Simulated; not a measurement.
**C₅H₁₂O: single points with varied inputs**

How do the results and run time of C₅H₁₂O respond when the settings are drawn wide?

Program: an electronic-structure code, Gaussian basis. Level of theory: the settings change from run to run. These are calculated values, not measurements.

## (1) The relaxed structure

An earlier PBE0-D4 in a triple-zeta def2 set relaxation fixed the geometry.

SMILES `CCCCCO`, 18 atoms, charge 0, spin multiplicity 1.

Atoms are counted from 1 here; the program's logs count them from 0.

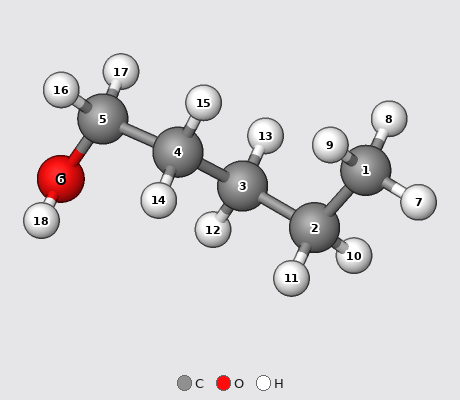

The geometry (carbon grey, oxygen red, hydrogen white); atoms are numbered from 1 in the order of the file.

## (2) B2GP-PLYP/aug-pcseg-2

Options: multiplicity 3, atoms shaken by 0.15 Å, high accuracy.

Input file in.yaml:

```yaml
crystal:
  periodic: [false, false, false]
  atoms:
    - {symbol: C, position_ang: [0.284461, -1.452799, 1.602930]}
    - {symbol: C, position_ang: [0.530797, -0.011838, 1.791025]}
    - {symbol: C, position_ang: [-0.277296, 0.233856, 0.687587]}
    - {symbol: C, position_ang: [0.102759, 0.099264, -0.938260]}
    - {symbol: C, position_ang: [-0.747454, 0.508930, -2.134690]}
    - {symbol: O, position_ang: [-0.309065, 1.814045, -2.020631]}
    - {symbol: H, position_ang: [1.108794, -2.208972, 2.507430]}
    - {symbol: H, position_ang: [-0.968460, -1.864234, 2.042426]}
    - {symbol: H, position_ang: [0.443959, -2.389500, 0.947513]}
    - {symbol: H, position_ang: [0.479845, 0.064494, 2.316103]}
    - {symbol: H, position_ang: [1.815125, -0.087551, 1.393427]}
    - {symbol: H, position_ang: [0.402472, 1.616049, 0.668540]}
    - {symbol: H, position_ang: [-0.969558, 0.712707, 0.670129]}
    - {symbol: H, position_ang: [1.128170, -0.293208, -1.219909]}
    - {symbol: H, position_ang: [-0.124477, -1.115446, -1.043308]}
    - {symbol: H, position_ang: [-0.443746, 0.195970, -3.095667]}
    - {symbol: H, position_ang: [-1.758275, 0.777727, -1.908504]}
    - {symbol: H, position_ang: [0.761382, 2.167914, -2.193033]}
basis:
  gaussian: {orbitals: aug-pcseg-2}
magnetization: {spin_polarized: true, initial_magnetization: 2}
hamiltonian: {xc: {name: B2GP-PLYP}}
accuracy: high
output: {forces: true}
```

On the command line:

```
$ dft run in.yaml --threads 2 --pin off --events-out ev --progress --plain --max-ram 22528MiB --backend cuda --devices 0, --max-vram 18GiB
```

Output, shortened:

```text
Functional definition: B2GP-PLYP
  name "B2GP-PLYP"
  cite "Karton, Tarnopolsky, Lamère, Schatz & Martin, J. Phys. Chem. A 112, 12868 (2008) doi:10.1021/jp801805p"
  cite "Becke, Phys. Rev. A 38, 3098 (1988) doi:10.1103/PhysRevA.38.3098"
  cite "Lee, Yang & Parr, Phys. Rev. B 37, 785 (1988) doi:10.1103/PhysRevB.37.785"
[...]
8103 factors; integrals over basis functions are off by at most 3.4e-9 eV
[...]
mean field -7373.41473883 eV, -270.9679937719 hartree, gradient 6.5e-8 eV, S^2 2.029106; 0 other end points of the search recorded, 0 dependent functions left out
6 core orbitals not correlated: weight in the atoms' cores, before any rotation towards them, 1.000 or more for the frozen orbitals, at most 0.000 for the correlated occupied ones
reference -7373.41476627 eV, -270.9679947803 hartree; 20, 18 occupied and 526, 528 virtual orbitals, 8103 factors
second order -36.24955357 eV of doubles, -0.00000000 eV of singles
[...]
Total energy: -7386.46460555 eV, -271.4475675286 hartree
Atom 0 at     0.284461    -1.452799     1.602930 Å, force    -2.713651    -8.952174     4.580537 eV/Å
Atom 1 at     0.530797    -0.011838     1.791025 Å, force    19.649593   -23.198562  -133.362833 eV/Å
Atom 2 at    -0.277296     0.233856     0.687587 Å, force    11.252012    -8.955084    -5.504571 eV/Å
Atom 3 at     0.102759     0.099264    -0.938260 Å, force    -0.420083    -9.203168     1.787244 eV/Å
Atom 4 at    -0.747454     0.508930    -2.134690 Å, force     2.915147     2.554548     3.415869 eV/Å
Atom 5 at    -0.309065     1.814045    -2.020631 Å, force     4.211827     8.099786    -2.217187 eV/Å
Atom 6 at     1.108794    -2.208972     2.507430 Å, force    -1.855926     2.120482    -1.316680 eV/Å
Atom 7 at    -0.968460    -1.864234     2.042426 Å, force     3.868626     1.599067    -1.024779 eV/Å
Atom 8 at     0.443959    -2.389500     0.947513 Å, force     0.073411     3.076317    -0.499958 eV/Å
Atom 9 at     0.479845     0.064494     2.316103 Å, force   -13.564532    21.579836   131.170642 eV/Å
Atom 10 at     1.815125    -0.087551     1.393427 Å, force    -3.555713     1.198938     1.567664 eV/Å
Atom 11 at     0.402472     1.616049     0.668540 Å, force     1.680194     2.946155    -0.090473 eV/Å
Atom 12 at    -0.969558     0.712707     0.670129 Å, force   -14.854557     9.405228     0.584141 eV/Å
Atom 13 at     1.128170    -0.293208    -1.219909 Å, force    -0.406116     2.054588     0.449787 eV/Å
Atom 14 at    -0.124477    -1.115446    -1.043308 Å, force    -0.089222     1.513694     0.891997 eV/Å
Atom 15 at    -0.443746     0.195970    -3.095667 Å, force    -0.381676    -1.664235    -0.741861 eV/Å
Atom 16 at    -1.758275     0.777727    -1.908504 Å, force    -1.036399    -1.576119    -0.300460 eV/Å
Atom 17 at     0.761382     2.167914    -2.193033 Å, force    -4.772933    -2.599298     0.610920 eV/Å
Dipole moment:     0.031458    -0.355615    -0.324629 e Å
```

Wall time 75 s (1 × H100 (card shared with other runs) with 2 threads of AMD EPYC 7R13, shared host); peak host memory 13 GiB.

Largest force 136.784 eV/Å, dipole 2.32 D, ⟨S²⟩ 2.029.

## (3) rPW86-PBE/def2-SVPD

This run has unrestricted orbitals, a grid of angular degree 11, D3(BJ) with three-body dispersion.

Input file in.yaml:

```yaml
crystal:
  periodic: [false, false, false]
  atoms:
    - {symbol: C, position_ang: [0.254871, -1.665723, 1.721829]}
    - {symbol: C, position_ang: [0.588842, -0.191764, 1.556984]}
    - {symbol: C, position_ang: [-0.227567, 0.515233, 0.483466]}
    - {symbol: C, position_ang: [0.011889, -0.004309, -0.925258]}
    - {symbol: C, position_ang: [-0.700323, 0.806449, -1.991629]}
    - {symbol: O, position_ang: [-0.287116, 2.158009, -2.038080]}
    - {symbol: H, position_ang: [0.824723, -2.112241, 2.539966]}
    - {symbol: H, position_ang: [-0.807625, -1.803384, 1.944148]}
    - {symbol: H, position_ang: [0.479391, -2.238046, 0.818520]}
    - {symbol: H, position_ang: [0.432120, 0.320105, 2.512109]}
    - {symbol: H, position_ang: [1.655682, -0.081596, 1.327564]}
    - {symbol: H, position_ang: [-0.003839, 1.585725, 0.501568]}
    - {symbol: H, position_ang: [-1.295415, 0.423313, 0.720178]}
    - {symbol: H, position_ang: [1.090393, -0.007409, -1.138959]}
    - {symbol: H, position_ang: [-0.316073, -1.045814, -1.014917]}
    - {symbol: H, position_ang: [-0.573372, 0.328031, -2.972557]}
    - {symbol: H, position_ang: [-1.773683, 0.836688, -1.783209]}
    - {symbol: H, position_ang: [0.647123, 2.176742, -2.261744]}
basis:
  gaussian: {orbitals: def2-SVPD, final_grid: {core_spheres: 5, valence_spheres: 4, degree: 11}}
magnetization: {spin_polarized: true, initial_magnetization: 0}
hamiltonian: {xc: {name: rPW86-PBE}, dispersion: d3bjatm}
output: {forces: true}
```

On the command line:

```
$ dft run in.yaml --threads 2 --pin off --events-out ev --progress --plain --max-ram 22528MiB --backend cpu
```

Output, shortened:

```text
Functional definition: rPW86-PBE
  name "rPW86-PBE"
  cite "Murray, Lee & Langreth, J. Chem. Theory Comput. 5, 2754 (2009) doi:10.1021/ct900365q"
  cite "Perdew, Burke & Ernzerhof, Phys. Rev. Lett. 77, 3865 (1996) doi:10.1103/PhysRevLett.77.3865"
  parent pbe
[...]
1798 factors; their error is unknown
[...]
mean field -7439.40326562 eV, -273.3930274029 hartree, gradient 6.9e-5 eV, S^2 0.000000; 0 other end points of the search recorded, 0 dependent functions left out
[...]
reference -7439.40334177 eV, -273.3930302013 hartree; 25, 25 occupied and 194, 194 virtual orbitals, 1798 factors
Total energy: -7439.77073297 eV, -273.4065315788 hartree
Atom 0 at     0.254871    -1.665723     1.721829 Å, force    -0.034634     0.066240     0.080518 eV/Å
Atom 1 at     0.588842    -0.191764     1.556984 Å, force    -0.238315     0.132875    -0.112284 eV/Å
[...]
Atom 8 at     0.479391    -2.238046     0.818520 Å, force     0.149320    -0.279780    -0.320407 eV/Å
Atom 9 at     0.432120     0.320105     2.512109 Å, force    -0.102518     0.179464     0.390659 eV/Å
Atom 10 at     1.655682    -0.081596     1.327564 Å, force     0.444428    -0.020001    -0.084966 eV/Å
Atom 11 at    -0.003839     1.585725     0.501568 Å, force     0.132111     0.420839     0.169979 eV/Å
Atom 12 at    -1.295415     0.423313     0.720178 Å, force    -0.453499     0.048747     0.003648 eV/Å
Atom 13 at     1.090393    -0.007409    -1.138959 Å, force     0.412456    -0.045396    -0.110211 eV/Å
Atom 14 at    -0.316073    -1.045814    -1.014917 Å, force    -0.026532    -0.489743    -0.006578 eV/Å
Atom 15 at    -0.573372     0.328031    -2.972557 Å, force     0.018666    -0.128880    -0.415657 eV/Å
Atom 16 at    -1.773683     0.836688    -1.783209 Å, force    -0.432901     0.022828     0.192611 eV/Å
Atom 17 at     0.647123     2.176742    -2.261744 Å, force     0.523042     0.111283    -0.260816 eV/Å
Dipole moment:     0.197365    -0.256521    -0.009849 e Å
```

It took 5.5 s on 2 threads of AMD EPYC 7R13, shared host.

Largest force 0.662 eV/Å, dipole 1.56 D, ⟨S²⟩ 0.000.

## (4) B97M-V/aug-cc-pVDZ

Set apart from the defaults: the search for lower states set to full.

Edit in.yaml of step 3 so:

```diff
@@ -22,5 +22,4 @@
 basis:
-  gaussian: {orbitals: def2-SVPD, final_grid: {core_spheres: 5, valence_spheres: 4, degree: 11}}
-magnetization: {spin_polarized: true, initial_magnetization: 0}
-hamiltonian: {xc: {name: rPW86-PBE}, dispersion: d3bjatm}
-output: {forces: true}
+  gaussian: {orbitals: aug-cc-pVDZ}
+hamiltonian: {xc: {name: B97M-V}}
+scf: {lower_state_search: full}
```

Launched as before.

Output, shortened:

```text
Functional definition: B97M-V
  name "B97M-V"
  cite "Mardirossian & Head-Gordon, J. Chem. Phys. 142, 074111 (2015) doi:10.1063/1.4907719"
  cite "Becke, J. Chem. Phys. 107, 8554 (1997) doi:10.1063/1.475007"
  cite "Vydrov & Van Voorhis, J. Chem. Phys. 133, 244103 (2010) doi:10.1063/1.3521275"
  # Of w^i u^j: cxij and so on, Table III.
[...]
  gx(w, u) = cx00 + cx01*u + cx02*u^2 + (cx10 + cx11*u)*w
  gss(w, u) = css00 + css02*u^2 + css10*w + (css32*w^3 + css42*w^4)*u^2
  gos(w, u) = cos00 + cos01*u + cos03*u^3 + cos10*w + cos32*w^3*u^2
[...]
      + integral(e_c_pw_mod_opposite_spin*gos(b97_w_opposite, b97_u_opposite)) + vv10(b, c)
2117 factors; their error is unknown
[...]
mean field -7428.51980619 eV, -272.9930676458 hartree, gradient 1.3e-5 eV, S^2 0.000000; 0 other end points of the search recorded, 0 dependent functions left out
reference -7428.51996148 eV, -272.9930733527 hartree; 25, 25 occupied and 221, 221 virtual orbitals, 2117 factors
Total energy: -7428.51996148 eV, -272.9930733527 hartree
```

Run time: 21 s. Hardware: 2 threads of AMD EPYC 7R13, shared host.

## (5) revPBE/def2-mTZVPP

Set apart from the defaults: a point charge of 2.00 e beside it, high accuracy.

Edit in.yaml of step 4 so:

```diff
@@ -22,4 +22,4 @@
 basis:
-  gaussian: {orbitals: aug-cc-pVDZ}
-hamiltonian: {xc: {name: B97M-V}}
-scf: {lower_state_search: full}
+  gaussian: {orbitals: def2-mTZVPP, point_charges: [{charge: 2.00, position_ang: [4.764, 0.970, 0.678]}]}
+hamiltonian: {xc: {name: revPBE}}
+accuracy: high
```

The command is unchanged.

Output:

```text
Functional definition: revPBE
  name "revPBE"
  cite "Zhang & Yang, Phys. Rev. Lett. 80, 890 (1998) doi:10.1103/PhysRevLett.80.890"
  cite "Perdew, Burke & Ernzerhof, Phys. Rev. Lett. 77, 3865 (1996) doi:10.1103/PhysRevLett.77.3865"
  parameter kappa = 1.245
  parameter beta = 0.06672455060314922
  exchange = pbe_x(kappa = kappa, mu = beta*pi^2/3)
  correlation = pbe_c(beta = beta)
4188 factors; integrals over basis functions are off by at most 6.0e-8 eV
mean field evaluation 1: about -7408.9102 eV, gradient 9.2e1 eV
mean field evaluation 2: about -7373.8465 eV, gradient 1.5e2 eV
mean field evaluation 4: about -7428.0313 eV, gradient 1.2e1 eV
mean field evaluation 8: about -7428.3029 eV, gradient 7.3e-1 eV
mean field evaluation 16: about -7428.3040 eV, gradient 9.8e-5 eV
mean field -7428.30403164 eV, -272.9851380775 hartree, gradient 2.1e-8 eV, S^2 0.000000; 0 other end points of the search recorded, 0 dependent functions left out
reference -7428.30403653 eV, -272.9851382571 hartree; 25, 25 occupied and 154, 154 virtual orbitals, 4188 factors
Total energy: -7428.30403653 eV, -272.9851382571 hartree
```

It took 14 s on 2 threads of AMD EPYC 7R13, shared host; peak memory 0.96 GiB.

## (6) SVWN5/6-31++G**

Set apart from the defaults: charge +1, multiplicity 2, restricted open-shell orbitals, atoms shaken by 0.03 Å, high accuracy.

Input file in.yaml:

```yaml
crystal:
  periodic: [false, false, false]
  atoms:
    - {symbol: C, position_ang: [0.287722, -1.652595, 1.735347]}
    - {symbol: C, position_ang: [0.592046, -0.185259, 1.624523]}
    - {symbol: C, position_ang: [-0.236162, 0.474140, 0.465893]}
    - {symbol: C, position_ang: [0.000820, 0.006397, -0.927846]}
    - {symbol: C, position_ang: [-0.671939, 0.779873, -2.014632]}
    - {symbol: O, position_ang: [-0.287769, 2.086843, -1.985243]}
    - {symbol: H, position_ang: [0.847116, -2.099878, 2.524580]}
    - {symbol: H, position_ang: [-0.819304, -1.801784, 1.969481]}
    - {symbol: H, position_ang: [0.464889, -2.214362, 0.818666]}
    - {symbol: H, position_ang: [0.423658, 0.347845, 2.536353]}
    - {symbol: H, position_ang: [1.664388, -0.079285, 1.317550]}
    - {symbol: H, position_ang: [0.010543, 1.585129, 0.530999]}
    - {symbol: H, position_ang: [-1.265269, 0.453501, 0.680650]}
    - {symbol: H, position_ang: [1.088738, -0.012979, -1.157372]}
    - {symbol: H, position_ang: [-0.302328, -1.025634, -1.029251]}
    - {symbol: H, position_ang: [-0.551888, 0.344755, -2.924010]}
    - {symbol: H, position_ang: [-1.718037, 0.884147, -1.790026]}
    - {symbol: H, position_ang: [0.647635, 2.175985, -2.306814]}
basis:
  gaussian: {orbitals: "6-31++G**"}
total_charge: 1
magnetization: {spin_polarized: false, initial_magnetization: 1}
hamiltonian: {xc: {name: SVWN5}}
accuracy: high
output: {forces: true}
```

Same command.

Output, shortened:

```text
Functional definition: SVWN5
  name "SVWN5"
  cite "Dirac, Proc. Camb. Phil. Soc. 26, 376 (1930) doi:10.1017/S0305004100016108"
  cite "Slater, Phys. Rev. 81, 385 (1951) doi:10.1103/PhysRev.81.385"
  cite "Vosko, Wilk & Nusair, Can. J. Phys. 58, 1200 (1980) doi:10.1139/p80-159"
[...]
4214 factors; integrals over basis functions are off by at most 1.0e-8 eV
[...]
mean field -7352.75184101 eV, -270.2086462830 hartree, gradient 2.6e-8 eV, S^2 0.750000; 11 other end points of the search recorded, 0 dependent functions left out
[...]
reference -7352.75185236 eV, -270.2086466999 hartree; 25, 24 occupied and 161, 162 virtual orbitals, 4214 factors
Total energy: -7352.75185236 eV, -270.2086466999 hartree
Atom 0 at     0.287722    -1.652595     1.735347 Å, force    -1.519569     1.241626    -0.676252 eV/Å
[...]
Atom 8 at     0.464889    -2.214362     0.818666 Å, force     0.140938    -0.136818    -0.535957 eV/Å
Atom 9 at     0.423658     0.347845     2.536353 Å, force    -0.150661     0.548177     0.993935 eV/Å
Atom 10 at     1.664388    -0.079285     1.317550 Å, force    -0.146249     0.336712    -0.023787 eV/Å
Atom 11 at     0.010543     1.585129     0.530999 Å, force     0.050390    -0.865884     0.009990 eV/Å
Atom 12 at    -1.265269     0.453501     0.680650 Å, force    -2.055198    -0.557167     0.782067 eV/Å
Atom 13 at     1.088738    -0.012979    -1.157372 Å, force     0.039158     0.187430    -0.007940 eV/Å
Atom 14 at    -0.302328    -1.025634    -1.029251 Å, force    -0.599656    -0.890682    -0.337817 eV/Å
Atom 15 at    -0.551888     0.344755    -2.924010 Å, force     0.839992    -1.810794    -3.360336 eV/Å
Atom 16 at    -1.718037     0.884147    -1.790026 Å, force    -1.245514    -0.496435     0.213079 eV/Å
Atom 17 at     0.647635     2.175985    -2.306814 Å, force    -0.211136     0.239328    -0.136529 eV/Å
Dipole moment:     0.211158    -0.072831    -0.315817 e Å
```

It took 42 s on 2 threads of AMD EPYC 7R13, shared host; peak memory 1.2 GiB.

Largest force 3.909 eV/Å.

## (7) rPW86-PBE/def2-TZVP

Options: coordinates scaled by 1.05.

Input file in.yaml:

```yaml
crystal:
  periodic: [false, false, false]
  atoms:
    - {symbol: C, position_ang: [0.267614, -1.749009, 1.807921]}
    - {symbol: C, position_ang: [0.618284, -0.201352, 1.634833]}
    - {symbol: C, position_ang: [-0.238945, 0.540995, 0.507639]}
    - {symbol: C, position_ang: [0.012483, -0.004525, -0.971520]}
    - {symbol: C, position_ang: [-0.735339, 0.846771, -2.091211]}
    - {symbol: O, position_ang: [-0.301472, 2.265909, -2.139984]}
    - {symbol: H, position_ang: [0.865959, -2.217853, 2.666965]}
    - {symbol: H, position_ang: [-0.848007, -1.893554, 2.041355]}
    - {symbol: H, position_ang: [0.503361, -2.349949, 0.859445]}
    - {symbol: H, position_ang: [0.453726, 0.336111, 2.637715]}
    - {symbol: H, position_ang: [1.738466, -0.085676, 1.393942]}
    - {symbol: H, position_ang: [-0.004031, 1.665012, 0.526646]}
    - {symbol: H, position_ang: [-1.360186, 0.444479, 0.756187]}
    - {symbol: H, position_ang: [1.144913, -0.007779, -1.195907]}
    - {symbol: H, position_ang: [-0.331876, -1.098104, -1.065663]}
    - {symbol: H, position_ang: [-0.602041, 0.344433, -3.121185]}
    - {symbol: H, position_ang: [-1.862367, 0.878522, -1.872370]}
    - {symbol: H, position_ang: [0.679479, 2.285579, -2.374831]}
basis:
  gaussian: {orbitals: def2-TZVP}
hamiltonian: {xc: {name: rPW86-PBE}}
output: {forces: true}
```

Launched as before.

Output, shortened:

```text
Functional definition: rPW86-PBE
  name "rPW86-PBE"
  cite "Murray, Lee & Langreth, J. Chem. Theory Comput. 5, 2754 (2009) doi:10.1021/ct900365q"
  cite "Perdew, Burke & Ernzerhof, Phys. Rev. Lett. 77, 3865 (1996) doi:10.1103/PhysRevLett.77.3865"
  parent pbe
[...]
1579 factors; their error is unknown
[...]
mean field -7446.59215286 eV, -273.6572141363 hartree, gradient 5.4e-5 eV, S^2 0.000000; 0 other end points of the search recorded, 0 dependent functions left out
[...]
reference -7446.59228589 eV, -273.6572190251 hartree; 25, 25 occupied and 233, 233 virtual orbitals, 1579 factors
Total energy: -7446.59228589 eV, -273.6572190251 hartree
Atom 0 at     0.267614    -1.749009     1.807921 Å, force    -0.063143    -0.146699     0.013584 eV/Å
Atom 1 at     0.618284    -0.201352     1.634833 Å, force     0.141856     0.071071     0.078472 eV/Å
[...]
Atom 8 at     0.503361    -2.349949     0.859445 Å, force    -0.283152     0.786870     1.167708 eV/Å
Atom 9 at     0.453726     0.336111     2.637715 Å, force     0.158502    -0.678087    -1.255158 eV/Å
Atom 10 at     1.738466    -0.085676     1.393942 Å, force    -1.395970    -0.172823     0.268139 eV/Å
Atom 11 at    -0.004031     1.665012     0.526646 Å, force    -0.249963    -1.416283    -0.037040 eV/Å
Atom 12 at    -1.360186     0.444479     0.756187 Å, force     1.390105     0.077833    -0.310239 eV/Å
Atom 13 at     1.144913    -0.007779    -1.195907 Å, force    -1.394856     0.043204     0.277186 eV/Å
Atom 14 at    -0.331876    -1.098104    -1.065663 Å, force     0.380077     1.355559     0.120298 eV/Å
Atom 15 at    -0.602041     0.344433    -3.121185 Å, force    -0.103488     0.645637     1.272423 eV/Å
Atom 16 at    -1.862367     0.878522    -1.872370 Å, force     1.463769     0.082578    -0.247302 eV/Å
Atom 17 at     0.679479     2.285579    -2.374831 Å, force    -1.458495    -0.213495     0.341732 eV/Å
Dipole moment:     0.203996    -0.250835    -0.021584 e Å
```

Wall time 9.5 s (2 threads of AMD EPYC 7R13, shared host).

Largest force 1.513 eV/Å, dipole 1.56 D.

(Part 1 of 2 ends here.)
